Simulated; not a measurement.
Consider C.

```yaml
crystal:
  lattice:
    - [2.52210, 0.00000, 0.00000]
    - [-1.26105, 2.18420, 0.00000]
    - [0.00000, 0.00000, 4.11860]
  atoms:
    - { symbol: C, position: [0.66667, 0.33333, 0.93750] }
    - { symbol: C, position: [0.33333, 0.66667, 0.43750] }
    - { symbol: C, position: [0.66667, 0.33333, 0.56250] }
    - { symbol: C, position: [0.33333, 0.66667, 0.06250] }
```

Space group P6₃/mmc; computed pressure about −4 GPa in this cell.

The calculation used an electronic-structure code, Kohn-Sham DFT of a periodic cell, PBE-EpsX, built-in PAW.

Q: What will maps of the valence pseudo-density and electron localisation function show?

A: C–C (1.54 Å): ρ is about 1.6 e/Å³ halfway; the ELF peaks at about 0.95 between the atoms: localised, covalent bonding.

Q: Metal or insulator at this level of theory?

A: It is gapped, with a Kohn–Sham gap of 5.1 eV on the k-point mesh (the band edges may lie off the mesh, which would make the gap smaller).

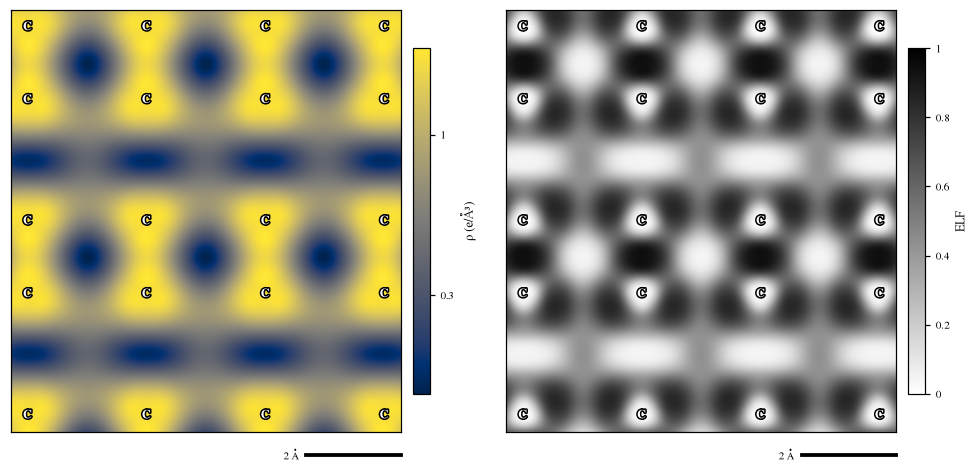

Computed valence pseudo-density and electron localisation function on the (010) plane of the conventional cell, in this order. Atoms just off the plane (C, 0.7 Å away) can leave unmarked features too.

Run time: the PBE-EpsX band structure behind this (4 atoms in its input) needed 1.7 min of wall time on 2 threads of Arm Neoverse V1, with a peak memory of 0.6 GiB. The command was `dft run input.yaml --threads 2 --pin off --max-ram 5632MiB --backend cpu --events-out ev --progress --plain --runs-dir out`. The host was shared, so the time is rough. The program was a development build.
